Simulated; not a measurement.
## Run report: CH$_{5}$BClFGe, molecular dynamics (part 1 of 3)

System: CH$_{5}$BClFGe, SMILES C[B](F)[GeH2][Cl].
Method: RKS PBE-d3bjatm/def2-SVP.

The geometry comes from this level: PBE0-D4/def2-TZVP.

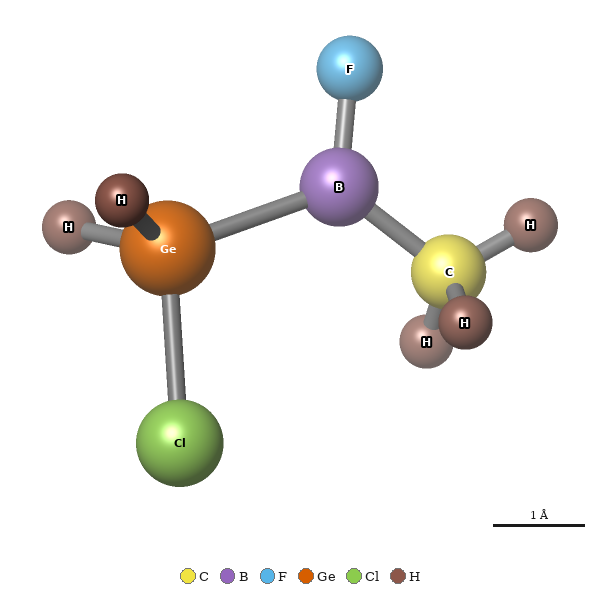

The input geometry (ball-and-stick view, seen at a tilt). Sticks mark near contacts. Bond lengths as drawn: B–C 1.55 Å, B–F 1.33 Å, B–Ge 2.09 Å, Cl–Ge 2.17 Å, C–H 1.09 to 1.10 Å and Ge–H 1.54 Å.

## The input
```yaml
crystal:
  periodic: [false, false, false]
  atoms:
    - {symbol: C, position_ang: [-0.485370, -1.518491, -0.006810]}
    - {symbol: B, position_ang: [0.603384, -0.469588, 0.326065]}
    - {symbol: F, position_ang: [1.751209, -0.830492, 0.884864]}
    - {symbol: Ge, position_ang: [0.380291, 1.574608, -0.059618]}
    - {symbol: Cl, position_ang: [-1.590065, 1.848959, -0.935917]}
    - {symbol: H, position_ang: [-0.198275, -2.540418, 0.247365]}
    - {symbol: H, position_ang: [-1.415401, -1.261284, 0.513712]}
    - {symbol: H, position_ang: [-0.742473, -1.463808, -1.070803]}
    - {symbol: H, position_ang: [0.405632, 2.468039, 1.192561]}
    - {symbol: H, position_ang: [1.374067, 2.141274, -1.088521]}
basis:
  gaussian: {orbitals: def2-SVP}
hamiltonian: {xc: {name: PBE}, dispersion: d3bjatm}
md: {timestep: 1 fs, n_steps: 50, ensemble: nvt_nose_hoover, temperature: 1000, initial_velocities: maxwell_boltzmann, seed: 113}
```

Machine: 4 threads of Arm Neoverse V2, 23 GiB of memory available, shared host.

Launch command:
```bash
dft run in.yaml --threads 4 --pin off --events-out ev --progress --plain --max-ram 10444MiB
```

## Output
```
Functional definition: PBE
  name "PBE"
  cite "Perdew, Burke & Ernzerhof, Phys. Rev. Lett. 77, 3865 (1996) doi:10.1103/PhysRevLett.77.3865"
  parent pbe
  parameter kappa = 0.804
  parameter beta = 0.06672455060314922
  exchange = pbe_x(kappa = kappa, mu = beta*pi^2/3)
  correlation = pbe_c(beta = beta)
1296 factors; their error is unknown
mean field evaluation 1: about -73514.5952 eV, gradient 5.7e1 eV
mean field evaluation 2: about -73507.0250 eV, gradient 7.7e1 eV
mean field evaluation 4: about -73521.6702 eV, gradient 5.2e0 eV
mean field evaluation 8: about -73521.6547 eV, gradient 1.6e-1 eV
mean field evaluation 16: about -73521.6547 eV, gradient 7.2e-5 eV
mean field -73521.65473553 eV, -2701.8709767632 hartree, gradient 7.2e-5 eV, S^2 0.000000; 0 other end points of the search recorded, 0 dependent functions left out
the calculation of the forces begins
reference -73521.65477254 eV, -2701.8709781232 hartree; 37, 37 occupied and 80, 80 virtual orbitals, 1296 factors
md step     0: t =     0.00 fs  T =  1000.0 K  F+E_penalty+E_count = -73521.86820769 eV  E_kin = 1.034080 eV  conserved = -73520.83412770 eV  (26 SCF iters)
these checks for a lower state are left out or cut short: starts, cluster_reference, orbital_swaps, neighbouring_geometries, increment
1296 factors; their error is unknown
mean field -73521.59911041 eV, -2701.8689325779 hartree, gradient 1.3e-5 eV, S^2 0.000000; 0 other end points of the search recorded, 0 dependent functions left out
the calculation of the forces begins
reference -73521.59914743 eV, -2701.8689339383 hartree; 37, 37 occupied and 80, 80 virtual orbitals, 1296 factors
md step     1: t =     1.00 fs  T =   950.5 K  F+E_penalty+E_count = -73521.81195438 eV  E_kin = 0.982851 eV  conserved = -73520.82910458 eV  (29 SCF iters, 3 dispersion substeps)
[... from here on the SCF iterations and repeated set-up lines of each step are left out, up to the last step ...]
md step     2: t =     2.00 fs  T =   889.7 K  F+E_penalty+E_count = -73521.74593938 eV  E_kin = 0.920001 eV  conserved = -73520.82595074 eV  (29 SCF iters, 3 dispersion substeps)
md step     3: t =     3.00 fs  T =   856.1 K  F+E_penalty+E_count = -73521.71418988 eV  E_kin = 0.885268 eV  conserved = -73520.82896324 eV  (30 SCF iters, 3 dispersion substeps)
md step     4: t =     4.00 fs  T =   818.8 K  F+E_penalty+E_count = -73521.67824696 eV  E_kin = 0.846671 eV  conserved = -73520.83167076 eV  (29 SCF iters, 3 dispersion substeps)
md step     5: t =     5.00 fs  T =   745.2 K  F+E_penalty+E_count = -73521.60024126 eV  E_kin = 0.770591 eV  conserved = -73520.82982408 eV  (30 SCF iters, 3 dispersion substeps)
md step     6: t =     6.00 fs  T =   657.3 K  F+E_penalty+E_count = -73521.50565670 eV  E_kin = 0.679711 eV  conserved = -73520.82622825 eV  (30 SCF iters, 3 dispersion substeps)
md step     7: t =     7.00 fs  T =   603.9 K  F+E_penalty+E_count = -73521.44845348 eV  E_kin = 0.624532 eV  conserved = -73520.82434549 eV  (30 SCF iters, 3 dispersion substeps)
md step     8: t =     8.00 fs  T =   612.3 K  F+E_penalty+E_count = -73521.45805535 eV  E_kin = 0.633145 eV  conserved = -73520.82552079 eV  (30 SCF iters, 3 dispersion substeps)
md step     9: t =     9.00 fs  T =   665.3 K  F+E_penalty+E_count = -73521.51632821 eV  E_kin = 0.687958 eV  conserved = -73520.82922755 eV  (30 SCF iters, 3 dispersion substeps)
md step    10: t =    10.00 fs  T =   710.6 K  F+E_penalty+E_count = -73521.56659087 eV  E_kin = 0.734783 eV  conserved = -73520.83297868 eV  (29 SCF iters, 3 dispersion substeps)
md step    11: t =    11.00 fs  T =   699.8 K  F+E_penalty+E_count = -73521.55472732 eV  E_kin = 0.723602 eV  conserved = -73520.83266006 eV  (29 SCF iters, 3 dispersion substeps)
md step    12: t =    12.00 fs  T =   642.9 K  F+E_penalty+E_count = -73521.48989962 eV  E_kin = 0.664765 eV  conserved = -73520.82705934 eV  (28 SCF iters, 3 dispersion substeps)
md step    13: t =    13.00 fs  T =   611.9 K  F+E_penalty+E_count = -73521.45385865 eV  E_kin = 0.632707 eV  conserved = -73520.82348635 eV  (28 SCF iters, 3 dispersion substeps)
md step    14: t =    14.00 fs  T =   648.8 K  F+E_penalty+E_count = -73521.49588122 eV  E_kin = 0.670874 eV  conserved = -73520.82780489 eV  (29 SCF iters, 3 dispersion substeps)
md step    15: t =    15.00 fs  T =   702.5 K  F+E_penalty+E_count = -73521.55616508 eV  E_kin = 0.726428 eV  conserved = -73520.83308123 eV  (29 SCF iters, 3 dispersion substeps)
md step    16: t =    16.00 fs  T =   703.9 K  F+E_penalty+E_count = -73521.55698287 eV  E_kin = 0.727929 eV  conserved = -73520.83301051 eV  (29 SCF iters, 3 dispersion substeps)
md step    17: t =    17.00 fs  T =   648.4 K  F+E_penalty+E_count = -73521.49536403 eV  E_kin = 0.670507 eV  conserved = -73520.82944572 eV  (29 SCF iters, 3 dispersion substeps)
md step    18: t =    18.00 fs  T =   582.7 K  F+E_penalty+E_count = -73521.42351940 eV  E_kin = 0.602541 eV  conserved = -73520.82618856 eV  (30 SCF iters, 3 dispersion substeps)
md step    19: t =    19.00 fs  T =   553.1 K  F+E_penalty+E_count = -73521.39146368 eV  E_kin = 0.571917 eV  conserved = -73520.82537971 eV  (30 SCF iters, 3 dispersion substeps)
md step    20: t =    20.00 fs  T =   571.0 K  F+E_penalty+E_count = -73521.41136431 eV  E_kin = 0.590482 eV  conserved = -73520.82738522 eV  (30 SCF iters, 3 dispersion substeps)
md step    21: t =    21.00 fs  T =   607.6 K  F+E_penalty+E_count = -73521.45175490 eV  E_kin = 0.628349 eV  conserved = -73520.83066482 eV  (30 SCF iters, 3 dispersion substeps)
md step    22: t =    22.00 fs  T =   619.4 K  F+E_penalty+E_count = -73521.46398284 eV  E_kin = 0.640538 eV  conserved = -73520.83154139 eV  (30 SCF iters, 3 dispersion substeps)
md step    23: t =    23.00 fs  T =   598.8 K  F+E_penalty+E_count = -73521.43787823 eV  E_kin = 0.619215 eV  conserved = -73520.82764233 eV  (30 SCF iters, 3 dispersion substeps)
md step    24: t =    24.00 fs  T =   594.3 K  F+E_penalty+E_count = -73521.42920954 eV  E_kin = 0.614594 eV  conserved = -73520.82451050 eV  (30 SCF iters, 3 dispersion substeps)
md step    25: t =    25.00 fs  T =   639.4 K  F+E_penalty+E_count = -73521.47894450 eV  E_kin = 0.661226 eV  conserved = -73520.82861363 eV  (29 SCF iters, 3 dispersion substeps)
md step    26: t =    26.00 fs  T =   684.7 K  F+E_penalty+E_count = -73521.53003939 eV  E_kin = 0.708037 eV  conserved = -73520.83402296 eV  (29 SCF iters, 3 dispersion substeps)
md step    27: t =    27.00 fs  T =   662.1 K  F+E_penalty+E_count = -73521.50506084 eV  E_kin = 0.684641 eV  conserved = -73520.83363285 eV  (30 SCF iters, 3 dispersion substeps)
md step    28: t =    28.00 fs  T =   573.4 K  F+E_penalty+E_count = -73521.40754449 eV  E_kin = 0.592943 eV  conserved = -73520.82895475 eV  (30 SCF iters, 3 dispersion substeps)
md step    29: t =    29.00 fs  T =   481.5 K  F+E_penalty+E_count = -73521.30718244 eV  E_kin = 0.497943 eV  conserved = -73520.82461558 eV  (30 SCF iters, 3 dispersion substeps)
md step    30: t =    30.00 fs  T =   448.2 K  F+E_penalty+E_count = -73521.27084653 eV  E_kin = 0.463484 eV  conserved = -73520.82369237 eV  (29 SCF iters, 3 dispersion substeps)
md step    31: t =    31.00 fs  T =   487.2 K  F+E_penalty+E_count = -73521.31309826 eV  E_kin = 0.503787 eV  conserved = -73520.82665612 eV  (29 SCF iters, 3 dispersion substeps)
md step    32: t =    32.00 fs  T =   556.4 K  F+E_penalty+E_count = -73521.38817904 eV  E_kin = 0.575336 eV  conserved = -73520.83138007 eV  (29 SCF iters, 3 dispersion substeps)
md step    33: t =    33.00 fs  T =   590.8 K  F+E_penalty+E_count = -73521.42463195 eV  E_kin = 0.610982 eV  conserved = -73520.83355411 eV  (29 SCF iters, 3 dispersion substeps)
md step    34: t =    34.00 fs  T =   564.5 K  F+E_penalty+E_count = -73521.39209314 eV  E_kin = 0.583716 eV  conserved = -73520.82971052 eV  (28 SCF iters, 3 dispersion substeps)
md step    35: t =    35.00 fs  T =   527.1 K  F+E_penalty+E_count = -73521.34654917 eV  E_kin = 0.545022 eV  conserved = -73520.82426502 eV  (30 SCF iters, 3 dispersion substeps)
md step    36: t =    36.00 fs  T =   543.1 K  F+E_penalty+E_count = -73521.36302315 eV  E_kin = 0.561603 eV  conserved = -73520.82559193 eV  (29 SCF iters, 3 dispersion substeps)
md step    37: t =    37.00 fs  T =   598.9 K  F+E_penalty+E_count = -73521.42429761 eV  E_kin = 0.619275 eV  conserved = -73520.83078436 eV  (29 SCF iters, 3 dispersion substeps)
md step    38: t =    38.00 fs  T =   630.9 K  F+E_penalty+E_count = -73521.45707412 eV  E_kin = 0.652384 eV  conserved = -73520.83221943 eV  (29 SCF iters, 3 dispersion substeps)
md step    39: t =    39.00 fs  T =   616.7 K  F+E_penalty+E_count = -73521.43789607 eV  E_kin = 0.637742 eV  conserved = -73520.82953212 eV  (29 SCF iters, 3 dispersion substeps)
md step    40: t =    40.00 fs  T =   590.2 K  F+E_penalty+E_count = -73521.40549074 eV  E_kin = 0.610283 eV  conserved = -73520.82642718 eV  (29 SCF iters, 3 dispersion substeps)
md step    41: t =    41.00 fs  T =   595.0 K  F+E_penalty+E_count = -73521.40774631 eV  E_kin = 0.615255 eV  conserved = -73520.82557669 eV  (28 SCF iters, 3 dispersion substeps)
md step    42: t =    42.00 fs  T =   644.0 K  F+E_penalty+E_count = -73521.45849523 eV  E_kin = 0.665993 eV  conserved = -73520.82759658 eV  (29 SCF iters, 3 dispersion substeps)
md step    43: t =    43.00 fs  T =   708.4 K  F+E_penalty+E_count = -73521.52646449 eV  E_kin = 0.732546 eV  conserved = -73520.83126431 eV  (29 SCF iters, 3 dispersion substeps)
md step    44: t =    44.00 fs  T =   736.9 K  F+E_penalty+E_count = -73521.55563585 eV  E_kin = 0.762031 eV  conserved = -73520.83340942 eV  (29 SCF iters, 3 dispersion substeps)
md step    45: t =    45.00 fs  T =   703.1 K  F+E_penalty+E_count = -73521.51527008 eV  E_kin = 0.727028 eV  conserved = -73520.83054518 eV  (29 SCF iters, 3 dispersion substeps)
md step    46: t =    46.00 fs  T =   645.9 K  F+E_penalty+E_count = -73521.44793112 eV  E_kin = 0.667920 eV  conserved = -73520.82470641 eV  (29 SCF iters, 3 dispersion substeps)
md step    47: t =    47.00 fs  T =   636.1 K  F+E_penalty+E_count = -73521.43476246 eV  E_kin = 0.657735 eV  conserved = -73520.82405101 eV  (28 SCF iters, 3 dispersion substeps)
md step    48: t =    48.00 fs  T =   681.2 K  F+E_penalty+E_count = -73521.48449658 eV  E_kin = 0.704371 eV  conserved = -73520.82960014 eV  (29 SCF iters, 3 dispersion substeps)
md step    49: t =    49.00 fs  T =   714.1 K  F+E_penalty+E_count = -73521.51957579 eV  E_kin = 0.738450 eV  conserved = -73520.83325353 eV  (29 SCF iters, 3 dispersion substeps)
these checks for a lower state are left out or cut short: starts, cluster_reference, orbital_swaps, neighbouring_geometries, increment
1296 factors; their error is unknown
mean field -73521.28939766 eV, -2701.8575508442 hartree, gradient 1.7e-5 eV, S^2 0.000000; 0 other end points of the search recorded, 0 dependent functions left out
the calculation of the forces begins
reference -73521.28943558 eV, -2701.8575522377 hartree; 37, 37 occupied and 80, 80 virtual orbitals, 1296 factors
1296 factors; their error is unknown
mean field evaluation 416: about -73521.2894 eV, gradient 1.2e-1 eV
mean field -73521.28939766 eV, -2701.8575508442 hartree, gradient 1.7e-5 eV, S^2 0.000000; 1 other end points of the search recorded, 0 dependent functions left out
the calculation of the forces begins
reference -73521.28943558 eV, -2701.8575522377 hartree; 37, 37 occupied and 80, 80 virtual orbitals, 1296 factors
md step    50: t =    50.00 fs  T =   685.4 K  F+E_penalty+E_count = -73521.48529434 eV  E_kin = 0.708748 eV  conserved = -73520.83138760 eV  (30 SCF iters, 3 dispersion substeps)
```

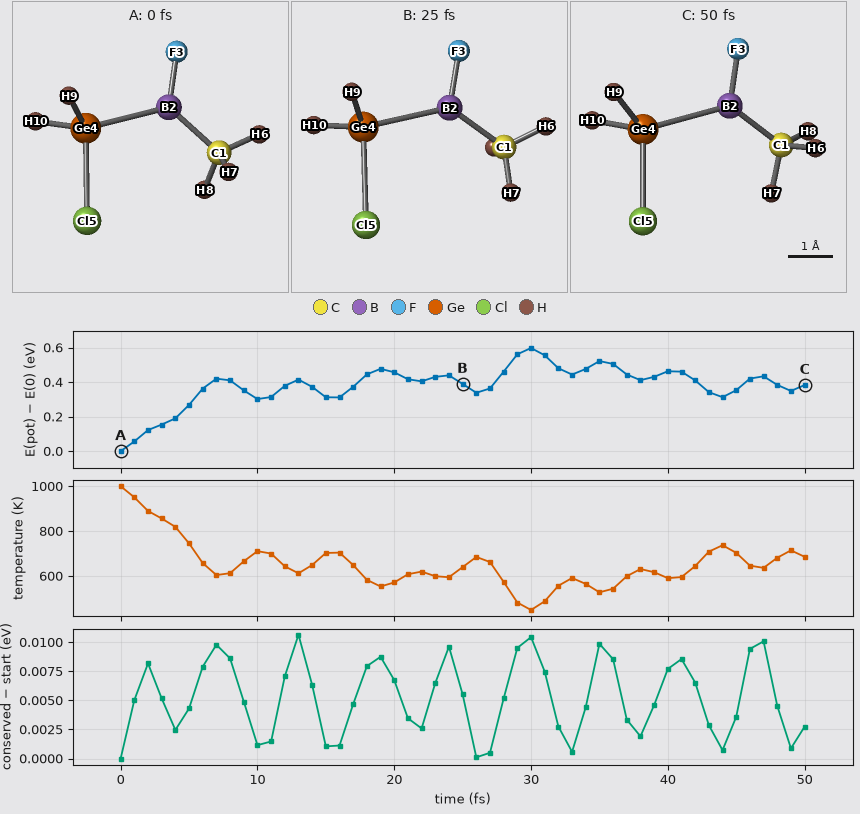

Frames of the molecular dynamics (ball-and-stick, seen at a tilt) above the curves, on which the letters mark them. The trajectory kept here has 51 frames over 50 fs. The temperature starts at 1000 K, ranges from 448 to 1000 K and averages 613 K over the second half. The potential energy ends 0.383 eV above its first value. The conserved quantity stays within 0.011 eV. After an unweighted best fit of the last frame on the first, the root-mean-square displacement is 0.80 Å, and H8 has moved furthest (1.48 Å).

```
Total energy: -73521.48533226 eV, -2701.8647513078 hartree
Atom 0 at    -0.203385    -1.862200    -0.164864 Å, force    -1.816602     0.189897     0.438418 eV/Å
Atom 1 at     0.617417    -0.582786     0.314857 Å, force    -0.776566     0.015248    -0.843814 eV/Å
Atom 2 at     1.631251    -0.799511     1.117302 Å, force     0.926752    -0.017779     0.683832 eV/Å
Atom 3 at     0.387809     1.573449    -0.147746 Å, force     0.278361    -0.628065    -0.257141 eV/Å
Atom 4 at    -1.673642     2.021067    -0.800772 Å, force     0.200184    -0.073952    -0.000981 eV/Å
Atom 5 at    -0.905123    -2.101792     0.727274 Å, force     0.882374     0.244605    -0.531187 eV/Å
Atom 6 at    -1.005535    -1.662539    -0.930553 Å, force     0.675323     0.074915     0.041442 eV/Å
Atom 7 at     0.283719    -2.848591    -0.399956 Å, force     0.194206     0.716219     0.168385 eV/Å
Atom 8 at     0.787168     2.670425     0.871226 Å, force    -0.245481    -0.171916     0.494739 eV/Å
Atom 9 at     1.411325     2.042545    -1.254002 Å, force    -0.318550    -0.349172    -0.193693 eV/Å
Dipole moment:     0.171316    -0.444407     0.111877 e Å
```

## Trajectory as extended XYZ (Å, eV, eV/Å), 45 of the 51 frames kept, from step=0 to step=50
```
10
Properties=species:S:1:pos:R:3:forces:R:3 step=0 time_fs=0.0 energy=-73521.86821 temperature=1000.0
C    -0.4854   -1.5185   -0.0068    0.2061   0.1555   0.0653
B     0.6034   -0.4696    0.3261   -0.2068   0.2310  -0.1233
F     1.7512   -0.8305    0.8849    0.4933  -0.1428   0.2377
Ge    0.3803    1.5746   -0.0596    0.1271  -0.2363   0.0871
Cl   -1.5901    1.8490   -0.9359   -0.4182   0.0357  -0.1835
H    -0.1983   -2.5404    0.2474    0.1444  -0.5149   0.1286
H    -1.4154   -1.2613    0.5137   -0.4486   0.1499   0.2322
H    -0.7425   -1.4638   -1.0708   -0.1372   0.0548  -0.5089
H     0.4056    2.4680    1.1926    0.0425   0.1598   0.2149
H     1.3741    2.1413   -1.0885    0.1973   0.1073  -0.1502
10
Properties=species:S:1:pos:R:3:forces:R:3 step=1 time_fs=1.0 energy=-73521.81195 temperature=950.5
C    -0.4786   -1.5295   -0.0099    0.4412   0.9876   0.1986
B     0.5934   -0.4729    0.3339    0.0593   0.3105  -0.1633
F     1.7463   -0.8336    0.8863    0.4425  -0.0895   0.2479
Ge    0.3826    1.5751   -0.0611    0.3471   0.0786  -0.0994
Cl   -1.5960    1.8529   -0.9352   -0.3075   0.0311  -0.1123
H    -0.1806   -2.5097    0.2763    0.4318  -1.5085   0.3711
H    -1.3969   -1.2712    0.5036   -0.9194   0.2453   0.2520
H    -0.6688   -1.4903   -1.0748   -0.3681   0.0412  -0.9273
H     0.4424    2.4789    1.1963   -0.0212   0.0518   0.0942
H     1.3876    2.1860   -1.1009   -0.1057  -0.1482   0.1384
10
Properties=species:S:1:pos:R:3:forces:R:3 step=2 time_fs=2.0 energy=-73521.74594 temperature=889.7
C    -0.4715   -1.5397   -0.0128    0.4557   1.3211   0.1527
B     0.5834   -0.4759    0.3416    0.3314   0.3913  -0.1943
F     1.7416   -0.8367    0.8879    0.3808  -0.0324   0.2508
Ge    0.3851    1.5756   -0.0626    0.5180   0.3863  -0.2144
Cl   -1.6021    1.8568   -0.9345   -0.1991   0.0268  -0.0440
H    -0.1588   -2.4933    0.3087    0.5535  -1.8969   0.4914
H    -1.3872   -1.2787    0.4959   -1.1212   0.2527   0.1264
H    -0.5987   -1.5163   -1.0877   -0.4782  -0.0012  -0.8968
H     0.4789    2.4902    1.2009   -0.0891  -0.0670  -0.0392
H     1.4002    2.2292   -1.1119   -0.3518  -0.3805   0.3674
```

Cost: the run behind this (10 atoms in its input) took 52 s (wall time) on 4 threads of Arm Neoverse V2. The machine was shared, and the program was a development build.
